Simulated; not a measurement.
## SrAl2S4 (Cccm): V_S-Sb_Al, q = 0

Wanted: the geometry of V_S-Sb_Al at charge 0 in SrAl2S4 (Cccm), and the states that it brings. We take a cell of 56 host atoms with 1 site emptied and Sb put on another atom's site.

Calculated with an electronic-structure code; plane-wave PAW DFT, PBEsol; relaxation and single points of a defect supercell.

## (1) Starting point

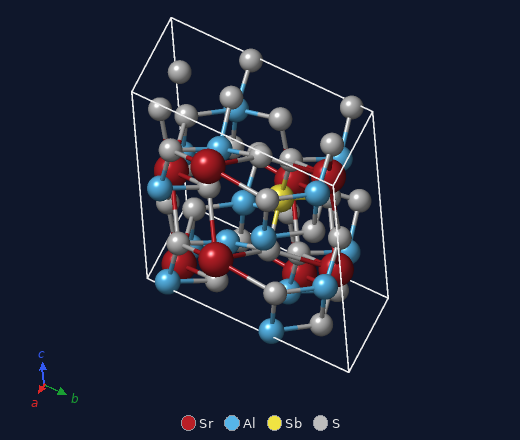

The starting structure, seen slightly off an axis (strontium red, aluminium blue, antimony yellow, sulfur light grey). Bonds to atoms that aren't drawn are left out.

The cell holds 55 atoms: 8 Sr, 15 Al, 1 Sb and 31 S. Its edges and angles: a = 14.695 Å, b = 11.978 Å, c = 11.937 Å, α = 75.8°, β = 52.2°, γ = 52.0°. It derives from SrAl2S4 (space group Cccm). Nearest the centre at fractional (0.400, 0.519, 0.855): Sb14 at 1.12 Å, Al12 at 2.37 Å, S48 at 2.66 Å, S30 at 2.88 Å, S25 at 2.97 Å, Sr6 at 3.27 Å, S49 at 3.46 Å, S32 at 3.62 Å.

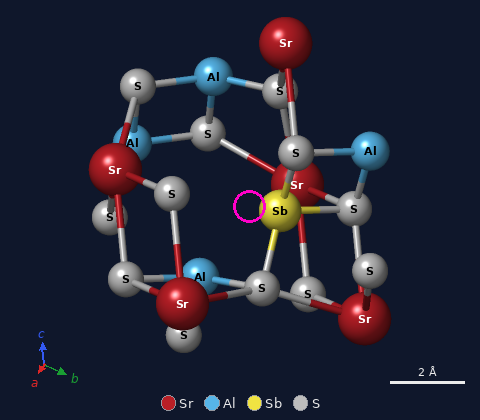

The atoms within 5 Å of the centre. A ring marks the centre wherever it is empty.

Known beforehand: the electronic dielectric constant, (5.15, 4.65, 4.64), and the static one, (9.32, 8.46, 7.92), computed on the host (DFPT, PBEsol).

The cell's shortest repeat is 11.8 Å.

## (2) Relaxing the atoms, PBEsol

The atoms start from small random displacements. Forces are taken at one point at (¼, ¼, ¼).

The input, q0.relax/input.yaml:

```yaml
crystal:
  lattice:
    - [0.0, 10.36681651, 10.41477529]
    - [5.9170856, 0.0, 10.41477529]
    - [5.9170856, 10.36681651, 0.0]
  atoms:
    - { symbol: Sr, position: [0.375, 0.875, 0.125] }
    - { symbol: Sr, position: [0.375, 0.875, 0.625] }
    - { symbol: Sr, position: [0.875, 0.375, 0.125] }
    - { symbol: Sr, position: [0.875, 0.375, 0.625] }
    - { symbol: Sr, position: [0.125, 0.625, 0.375] }
    - { symbol: Sr, position: [0.125, 0.625, 0.875] }
    - { symbol: Sr, position: [0.625, 0.125, 0.375] }
    - { symbol: Sr, position: [0.625, 0.125, 0.875] }
    - { symbol: Al, position: [0.11860937, 0.88139063, 0.11981371] }
    - { symbol: Al, position: [0.11860937, 0.88139063, 0.61981371] }
    - { symbol: Al, position: [0.61860937, 0.38139063, 0.11981371] }
    - { symbol: Al, position: [0.61860937, 0.38139063, 0.61981371] }
    - { symbol: Al, position: [0.38139063, 0.61860937, 0.38018629] }
    - { symbol: Sb, position: [0.38139063, 0.61860937, 0.88018629] }
    - { symbol: Al, position: [0.88139063, 0.11860937, 0.38018629] }
    - { symbol: Al, position: [0.88139063, 0.11860937, 0.88018629] }
    - { symbol: Al, position: [0.36981371, 0.13018629, 0.36860937] }
    - { symbol: Al, position: [0.36981371, 0.13018629, 0.86860937] }
    - { symbol: Al, position: [0.86981371, 0.63018629, 0.36860937] }
    - { symbol: Al, position: [0.86981371, 0.63018629, 0.86860937] }
    - { symbol: Al, position: [0.13018629, 0.36981371, 0.13139063] }
    - { symbol: Al, position: [0.13018629, 0.36981371, 0.63139063] }
    - { symbol: Al, position: [0.63018629, 0.86981371, 0.13139063] }
    - { symbol: Al, position: [0.63018629, 0.86981371, 0.63139063] }
    - { symbol: S, position: [0.32363617, 0.67636383, 0.09106716] }
    - { symbol: S, position: [0.32363617, 0.67636383, 0.59106716] }
    - { symbol: S, position: [0.82363617, 0.17636383, 0.09106716] }
    - { symbol: S, position: [0.82363617, 0.17636383, 0.59106716] }
    - { symbol: S, position: [0.17636383, 0.82363617, 0.40893284] }
    - { symbol: S, position: [0.17636383, 0.82363617, 0.90893284] }
    - { symbol: S, position: [0.67636383, 0.32363617, 0.40893284] }
    - { symbol: S, position: [0.67636383, 0.32363617, 0.90893284] }
    - { symbol: S, position: [0.34106716, 0.15893284, 0.07363617] }
    - { symbol: S, position: [0.34106716, 0.15893284, 0.57363617] }
    - { symbol: S, position: [0.84106716, 0.65893284, 0.07363617] }
    - { symbol: S, position: [0.84106716, 0.65893284, 0.57363617] }
    - { symbol: S, position: [0.15893284, 0.34106716, 0.42636383] }
    - { symbol: S, position: [0.15893284, 0.34106716, 0.92636383] }
    - { symbol: S, position: [0.65893284, 0.84106716, 0.42636383] }
    - { symbol: S, position: [0.65893284, 0.84106716, 0.92636383] }
    - { symbol: S, position: [0.41743095, 0.91743095, 0.33256905] }
    - { symbol: S, position: [0.41743095, 0.91743095, 0.83256905] }
    - { symbol: S, position: [0.91743095, 0.41743095, 0.33256905] }
    - { symbol: S, position: [0.91743095, 0.41743095, 0.83256905] }
    - { symbol: S, position: [0.08256905, 0.08256905, 0.16743095] }
    - { symbol: S, position: [0.08256905, 0.08256905, 0.66743095] }
    - { symbol: S, position: [0.58256905, 0.58256905, 0.16743095] }
    - { symbol: S, position: [0.58256905, 0.58256905, 0.66743095] }
    - { symbol: S, position: [0.08256905, 0.58256905, 0.16743095] }
    - { symbol: S, position: [0.08256905, 0.58256905, 0.66743095] }
    - { symbol: S, position: [0.58256905, 0.08256905, 0.16743095] }
    - { symbol: S, position: [0.58256905, 0.08256905, 0.66743095] }
    - { symbol: S, position: [0.41743095, 0.41743095, 0.33256905] }
    - { symbol: S, position: [0.91743095, 0.91743095, 0.33256905] }
    - { symbol: S, position: [0.91743095, 0.91743095, 0.83256905] }
  host:
    repeats: [1, 1, 1]
    atoms:
      - { symbol: Sr, position: [0.375, 0.875, 0.125] }
      - { symbol: Sr, position: [0.375, 0.875, 0.625] }
      # ... 54 more atoms of the perfect host
basis:
  ecutwfc: 420
  xc_grid: 2
hamiltonian:
  xc: pbesol
kpoints:
  mp_grid: { grid: [1, 1, 1], shift: [0.25, 0.25, 0.25] }
scf:
  occupations: { method: fixed }
  max_iter: 80
output:
  forces: true
  charged_corrections:
    epsilon: [5.15, 4.65, 4.64]
    static_epsilon: [9.32, 8.46, 7.92]
    defect_position: [0.40014, 0.519295, 0.855177]
relax:
  f_tol: 0.03
  max_steps: 80
  random_displacement: { seed: 7951 }
checkpoint:
  write: "../q0.relax.run"
  compress: false
  write_wavefunctions: true
  write_every: 100000
```

Started as:

```console
> dft run input.yaml --threads 4 --pin off --max-ram 6594MiB --backend cpu --events-out ev --progress --plain --runs-dir out
```

Numbers of over 12 decimals in the logs are rounded to 6 here.

Output:

```text
[... repeated set-up lines and file paths are left out, and long positions are rounded to six places ...]
Engine: dft, aarch64-unknown-linux-gnu
Pseudopotentials: kind: paw
Pseudopotential: Sr, paw, valence charge 10, recommended cutoff 420 eV (normal), Sr.paw
Pseudopotential: Al, paw, valence charge 3, recommended cutoff 420 eV (normal), Al.paw
Pseudopotential: Sb, paw, valence charge 15, recommended cutoff 420 eV (normal), Sb.paw
Pseudopotential: S, paw, valence charge 6, recommended cutoff 420 eV (normal), S.paw
Functional definition: PBEsol
  exchange = pbesol_x
  correlation = pbesol_c
Crystal: 55 atoms, lattice volume = 1277.713 Å³
Basis set: ecut = 420 eV, 24919 PW (Γ), exchange–correlation on 200×162×160 points (8 copies of the dense FFT grid, shifted against one another)
Bands: 218, of which v1, the nominal top of the filled ones, is band 163 counted from 1 (162 counted from 0)
Symmetry: 1 space group operations
k-points: 1
Non-local potential: Sr, projectors of the file, l = 0: 3, l = 1: 2, l = 2: 2
Non-local potential: Al, projectors of the file, l = 0: 2, l = 1: 2, l = 2: 1
Non-local potential: Sb, projectors of the file, l = 0: 2, l = 1: 2, l = 2: 2, l = 3: 2
Non-local potential: S, projectors of the file, l = 0: 2, l = 1: 2, l = 2: 2
PAW form: soft (Blöchl's): semilocal exchange-correlation on the pseudo side does not see the compensation charge
PAW frozen core: Sr, regenerated for the run's functional, and the local potential with it (the file was generated under x = pbe(κ = 0.804, μ = 0.219515), c = pbe(β = 0.066725))
PAW frozen core: Al, regenerated for the run's functional, and the local potential with it (the file was generated under x = pbe(κ = 0.804, μ = 0.219515), c = pbe(β = 0.066725))
PAW frozen core: Sb, regenerated for the run's functional, and the local potential with it (the file was generated under x = pbe(κ = 0.804, μ = 0.219515), c = pbe(β = 0.066725))
PAW frozen core: S, regenerated for the run's functional, and the local potential with it (the file was generated under x = pbe(κ = 0.804, μ = 0.219515), c = pbe(β = 0.066725))
PAW one-centre angular grid: Sr, 110 points (default); XC on 64 Gauss nodes
PAW one-centre angular grid: Al, 110 points (default); XC on 64 Gauss nodes
PAW one-centre angular grid: Sb, 590 points (default); XC on 64 Gauss nodes
PAW one-centre angular grid: S, 110 points (default); XC on 64 Gauss nodes
Initial density: superposition of atomic densities (neutral atoms: chi_scale 0, normalization atom), corrected by the library's trained network
Initial wavefunctions: pseudopotential atomic-orbital guess
Functional: x = pbesol(κ = 0.804, μ = 0.123457), c = pbesol(β = 0.046)
SCF iter   1: F=—  HF=-69718.792153 eV  |F-HF|=—  |Δ(HF+E_count)|=         —  Δρ=5.93e-3  dr2=1.53e0  ethr=1.77e-3  ⟨swp⟩=8.0  Hψ=788  notcnv=0  defer=53
preconditioner: auto → Resta (q_TF=auto, 2.173 Å⁻¹)  ε∞=3.4  [insulator: Δε(μ)=0.991 eV  Ē_g=11.527 eV  n_scr=192 (ndim 8)  ℏωp=18.0 eV  f_vac=0.039  ε∞_Penn≈3.4]
SCF iter   2: F=—  HF=-69718.462894 eV  |F-HF|=—  |Δ(HF+E_count)|=   3.29e-1  Δρ=2.44e-3  dr2=1.51e-1  ethr=4.69e-4  ⟨swp⟩=4.0  Hψ=292  notcnv=0  defer=53
SCF iter   3: F=—  HF=-69718.427332 eV  |F-HF|=—  |Δ(HF+E_count)|=   3.56e-2  Δρ=1.01e-3  dr2=2.81e-2  ethr=4.63e-5  ⟨swp⟩=5.0  Hψ=331  notcnv=0  defer=53
SCF iter   4: F=—  HF=-69718.423473 eV  |F-HF|=—  |Δ(HF+E_count)|=   3.86e-3  Δρ=3.64e-4  dr2=3.89e-3  ethr=8.62e-6  ⟨swp⟩=4.0  Hψ=237  notcnv=0  defer=53
SCF iter   5: F=—  HF=-69718.424578 eV  |F-HF|=—  |Δ(HF+E_count)|=   1.11e-3  Δρ=1.18e-4  dr2=5.18e-4  ethr=1.19e-6  ⟨swp⟩=4.0  Hψ=538  notcnv=0  defer=53
SCF iter   6: F=—  HF=-69718.424614 eV  |F-HF|=—  |Δ(HF+E_count)|=   3.62e-5  Δρ=3.87e-5  dr2=4.23e-5  ethr=1.59e-7  ⟨swp⟩=2.0  Hψ=325  notcnv=0  defer=53
SCF iter   7: F=-69718.424637 eV  HF=-69718.424637 eV  |F-HF|=7.12e-7  |Δ(HF+E_count)|=   2.31e-5  Δρ=1.49e-5  dr2=7.20e-6  ethr=6.90e-9  ⟨swp⟩=6.0  Hψ=698  notcnv=0
SCF 1 converged in 7 iterations: F = -69718.424637 eV  dr2 = 7.20e-6
  greatest PAW one-centre occupation: 0.998 electrons in one spin orbital (limit 2), on the Sb atom at site 13 (counted from 0), in its partial waves of l = 2
relax step   1: F+E_penalty+E_count = -69718.42463667 eV  Δ(F+E_penalty+E_count) = +0.000e0 eV  max|allowed force component| = 6.263e0 eV/Å  Δτ_max = 0.0000 Å  (7 SCF iters, dr2 threshold 2.25e-5 eV, accepted)
[... the SCF cycles and remarks between the steps are left out from here to the last step ...]
relax step   2: F+E_penalty+E_count = -69721.43549824 eV  Δ(F+E_penalty+E_count) = -3.011e0 eV  max|allowed force component| = 2.049e0 eV/Å  Δτ_max = 0.1948 Å  (6 SCF iters, dr2 threshold 1.00e-4 eV, accepted)
relax step   3: F+E_penalty+E_count = -69722.39270534 eV  Δ(F+E_penalty+E_count) = -9.572e-1 eV  max|allowed force component| = 7.819e-1 eV/Å  Δτ_max = 0.1945 Å  (6 SCF iters, dr2 threshold 1.00e-4 eV, accepted)
relax step   4: F+E_penalty+E_count = -69722.52165491 eV  Δ(F+E_penalty+E_count) = -1.289e-1 eV  max|allowed force component| = 3.023e-1 eV/Å  Δτ_max = 0.2000 Å  (5 SCF iters, dr2 threshold 6.54e-5 eV, accepted)
relax step   5: F+E_penalty+E_count = -69722.59002335 eV  Δ(F+E_penalty+E_count) = -6.837e-2 eV  max|allowed force component| = 3.243e-1 eV/Å  Δτ_max = 0.1774 Å  (6 SCF iters, dr2 threshold 1.33e-5 eV, accepted)
relax step   6: F+E_penalty+E_count = -69722.63334144 eV  Δ(F+E_penalty+E_count) = -4.332e-2 eV  max|allowed force component| = 2.457e-1 eV/Å  Δτ_max = 0.0913 Å  (5 SCF iters, dr2 threshold 1.57e-5 eV, accepted)
relax step   7: F+E_penalty+E_count = -69722.66457842 eV  Δ(F+E_penalty+E_count) = -3.124e-2 eV  max|allowed force component| = 2.481e-1 eV/Å  Δτ_max = 0.2000 Å  (5 SCF iters, dr2 threshold 3.47e-5 eV, accepted)
relax step   8: F+E_penalty+E_count = -69722.67788429 eV  Δ(F+E_penalty+E_count) = -1.331e-2 eV  max|allowed force component| = 8.920e-2 eV/Å  Δτ_max = 0.0307 Å  (4 SCF iters, dr2 threshold 3.53e-5 eV, accepted)
relax step   9: F+E_penalty+E_count = -69722.67979305 eV  Δ(F+E_penalty+E_count) = -1.909e-3 eV  max|allowed force component| = 4.470e-2 eV/Å  Δτ_max = 0.0233 Å  (5 SCF iters, dr2 threshold 1.03e-6 eV, accepted)
SCF iter   1: F=—  HF=-69722.679554 eV  |F-HF|=—  |Δ(HF+E_count)|=         —  Δρ=2.58e-4  dr2=9.08e-4  ethr=4.86e-6  ⟨swp⟩=6.0  Hψ=407  notcnv=0  defer=53
SCF iter   2: F=—  HF=-69722.679428 eV  |F-HF|=—  |Δ(HF+E_count)|=   1.27e-4  Δρ=1.35e-4  dr2=2.10e-4  ethr=2.79e-7  ⟨swp⟩=3.0  Hψ=323  notcnv=0  defer=53
SCF iter   3: F=—  HF=-69722.679365 eV  |F-HF|=—  |Δ(HF+E_count)|=   6.29e-5  Δρ=2.58e-5  dr2=8.80e-6  ethr=6.44e-8  ⟨swp⟩=2.0  Hψ=321  notcnv=0  defer=51
SCF iter   4: F=—  HF=-69722.680388 eV  |F-HF|=—  |Δ(HF+E_count)|=   1.02e-3  Δρ=6.25e-6  dr2=6.93e-7  ethr=2.70e-9  ⟨swp⟩=2.0  Hψ=326  notcnv=0  defer=47
SCF iter   5: F=-69722.680388 eV  HF=-69722.680388 eV  |F-HF|=1.10e-8  |Δ(HF+E_count)|=   1.50e-7  Δρ=2.03e-6  dr2=9.67e-8  ethr=3.07e-11  ⟨swp⟩=6.0  Hψ=807  notcnv=0
SCF 10 converged in 5 iterations: F = -69722.680388 eV  dr2 = 9.67e-8
relax step  10: F+E_penalty+E_count = -69722.68038816 eV  Δ(F+E_penalty+E_count) = -5.951e-4 eV  max|allowed force component| = 1.345e-2 eV/Å  Δτ_max = 0.0130 Å  (5 SCF iters, accepted)
NSCF: frozen V_eff on 1 k-points
the band table was solved once a step of the walk had ended and its energy, with any forces and stress, was formed, with the checks that follow a solve (1190 applications of the Hamiltonian). They found nothing against the state; [...]
SCF converged after 5 iterations
Free energy (F): -69722.680388 eV
Harris-Foulkes:  -69722.680388 eV  (|F-HF|=1.10e-8)
Internal energy: -69722.680388 eV  (E = F + TS)
E sigma→0 (E₀):  -69722.680388 eV
Fermi energy:    6.181888 eV
--- Per-component energies (eV) ---
  E_band       = -1199.890455
  E_kinetic    = 5858.631602
  E_local      = -12441.715193  (includes V_loc(G=0)·N_el)
  E_nonlocal   = 3028.615685
  E_hartree    = 3975.896399
  E_xc         = -5101.899065
  E_vxc        = -4560.968847  (∫ρ·V_xc dr)
  E_paw        = -50587.379548  (= ΣΔE_a)
  E_vpaw       = -1036.247888  (= ΣTr[D̂ρ^β])
  E_aug_tail   = -0.000000  (compensation charges beyond the density's cutoff)
  E_ewald      = -14458.444416
  E_core_change = 3.614150  (= ΣΔE_core)
  E_smearing   = -0.000000  (= −TS)
  E_closure    = -0.000000  (closes the sum)
  Σ components = -69722.680388   (vs F -69722.680388, Δ=0.00e0)
--- Forces (eV/Å), atoms counted from 1 ---
  atom   1  Sr    -0.00225145    -0.00145692    -0.00543389
  atom   2  Sr    -0.00050899    -0.00176638     0.00147862
  [... 3 atoms left out ...]
  atom   6  Sr     0.00117324    -0.00715632    -0.00346337
  [... 1 atom left out ...]
  atom   8  Sr     0.00256824     0.00231135    -0.00218864
  [... 3 atoms left out ...]
  atom  12  Al    -0.00781969    -0.00751341     0.00242097
  [... 1 atom left out ...]
  atom  14  Sb     0.00448295     0.01345404    -0.00583610
  [... 10 atoms left out ...]
  atom  25  S      0.00680549     0.00348426     0.00653895
  atom  26  S     -0.00106207    -0.00440707    -0.00015655
  [... 3 atoms left out ...]
  atom  30  S     -0.00285400    -0.00082701     0.00037962
  [... 1 atom left out ...]
  atom  32  S     -0.00093359    -0.00996178    -0.00017155
  [... 15 atoms left out ...]
  atom  48  S      0.00144329     0.00377232     0.00113212
  atom  49  S      0.00199602     0.00140078     0.00296009
  [... 6 atoms left out ...]
  max |Σ_I F_I| component: 1.99e-5 eV/Å
--- Band table (eV) ---
  k-point 0: bands = ["-29.2456", "-29.1431", "-29.1420", "-29.0726", [... 210 left out ...] "10.6268", "10.6602", "10.7029", "10.7870"]
--- Relaxed structure (10 steps of the walk, 10 accepted, 0 SCFs on fresh bases) ---
  F+E_penalty+E_count = -69722.68038816 eV   max|allowed force component| = 1.345e-2 eV/Å
  atoms:
    - { symbol: Sr, position: [0.366026, 0.886852, 0.134469] }
    - { symbol: Sr, position: [0.379439, 0.864461, 0.630677] }
    [... 3 atoms left out ...]
    - { symbol: Sr, position: [0.117159, 0.627992, 0.874144] }
    [... 1 atom left out ...]
    - { symbol: Sr, position: [0.640292, 0.109557, 0.862681] }
    [... 3 atoms left out ...]
    - { symbol: Al, position: [0.609516, 0.380050, 0.613810] }
    [... 1 atom left out ...]
    - { symbol: Sb, position: [0.401044, 0.542792, 0.889751] }
    [... 10 atoms left out ...]
    - { symbol: S, position: [0.317181, 0.695810, 0.118982] }
    - { symbol: S, position: [0.326379, 0.670054, 0.591618] }
    [... 3 atoms left out ...]
    - { symbol: S, position: [0.193373, 0.791619, 0.909539] }
    [... 1 atom left out ...]
    - { symbol: S, position: [0.669846, 0.324734, 0.909967] }
    [... 15 atoms left out ...]
    - { symbol: S, position: [0.587186, 0.570545, 0.671377] }
    - { symbol: S, position: [0.091849, 0.578350, 0.159313] }
    [... 6 atoms left out ...]
```

Wall time 88 s (4 threads of Arm Neoverse V2, shared host); peak memory 1.9 GiB.

Step by step:

| step | energy less that of the first step (eV) | largest force component (eV/Å) |
| --- | --- | --- |
| 1 | 0.0000 | 6.2630 |
| 2 | -3.0109 | 2.0489 |
| 3 | -3.9681 | 0.7819 |
| 4 | -4.0970 | 0.3023 |
| 5 | -4.1654 | 0.3243 |
| 6 | -4.2087 | 0.2457 |
| 7 | -4.2399 | 0.2481 |
| 8 | -4.2532 | 0.0892 |
| 9 | -4.2552 | 0.0447 |
| 10 | -4.2558 | 0.0135 |

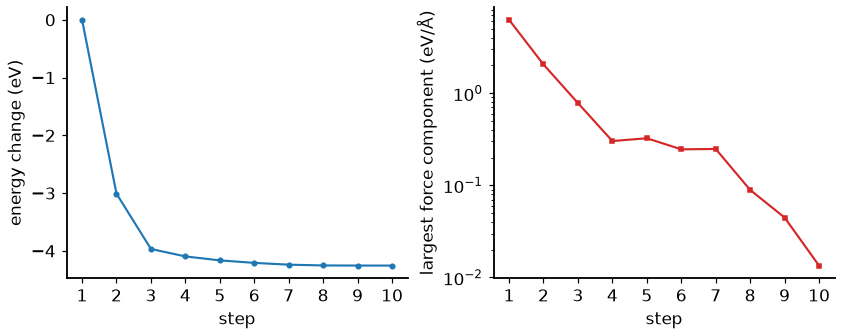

Energy and largest force along the relaxation.

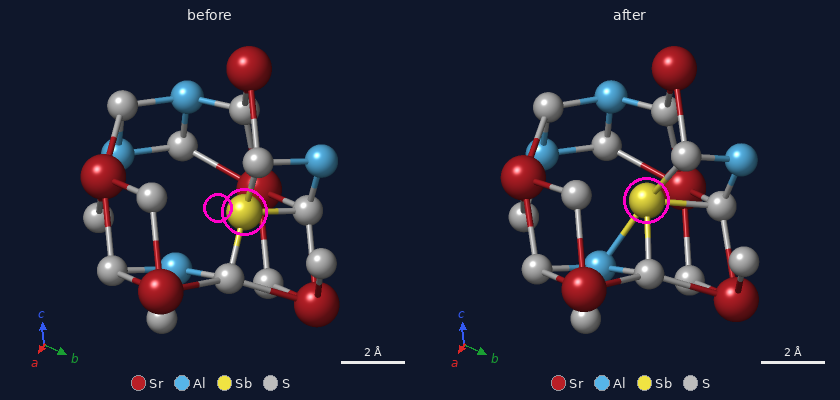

Before and after: the atoms that start within 5 Å of the centre. Sb14, which moves most, is ringed if it is among them. A ring with no atom in it marks the empty centre.

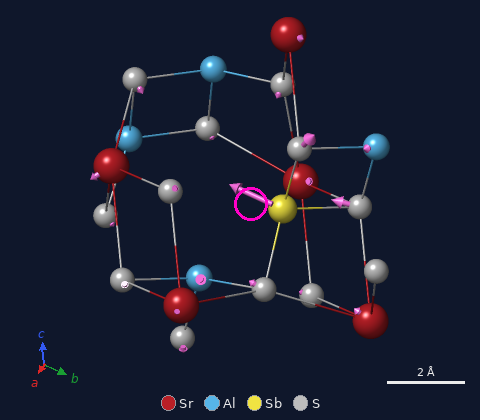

Displacements in the relaxation from the typed sites near the centre, exaggerated, the mean shift taken out; the longest in the cell stands for 0.75 Å. A ring marks the centre wherever it is empty.

The atoms that moved most (Å, from the sites as typed, ahead of the random displacement, the mean shift of all atoms taken out):

| atom | dx | dy | dz | length |
| --- | --- | --- | --- | --- |
| Sb14 | -0.385 | 0.302 | -0.572 | 0.753 |
| S25 | 0.287 | 0.221 | 0.148 | 0.392 |
| S30 | -0.179 | 0.181 | -0.143 | 0.292 |
| Al12 | -0.036 | -0.158 | -0.096 | 0.188 |
| S29 | 0.159 | 0.037 | 0.034 | 0.167 |
| Sr8 | -0.157 | 0.030 | 0.011 | 0.160 |
| Sr1 | 0.133 | 0.004 | 0.043 | 0.140 |
| S31 | -0.068 | -0.098 | 0.030 | 0.123 |

The largest force component ends at 0.0135 eV/Å, within the tolerance of 0.03 eV/Å. The energy fell by 4.26 eV, counted from the randomly displaced start.

The atoms nearest to the centre after the run:

| atom | distance (Å) |
| --- | --- |
| Sb14 | 0.564 |
| Al12 | 2.391 |
| S30 | 2.588 |
| S48 | 2.603 |
| S25 | 3.354 |
| Sr6 | 3.370 |
| S49 | 3.370 |
| S32 | 3.551 |

(Part 1 of 2 ends here.)

[Logs are printed without paths, hosts, clocks, repeated set-up lines and the standing remarks that a program may print on its own settings, such as how far it seeks lower states.]

[Hosts, paths, dates, database ids (printed as entryN), source tags and the programs' standing remarks are cut or masked in the printed files.]

[A defect's name tells the site on which it was built; relaxed atoms can leave that site.]

[For some hosts the program warned that the k-mesh of the response run may be too coarse for force constants and the static dielectric constant; such warnings are not shown here.]
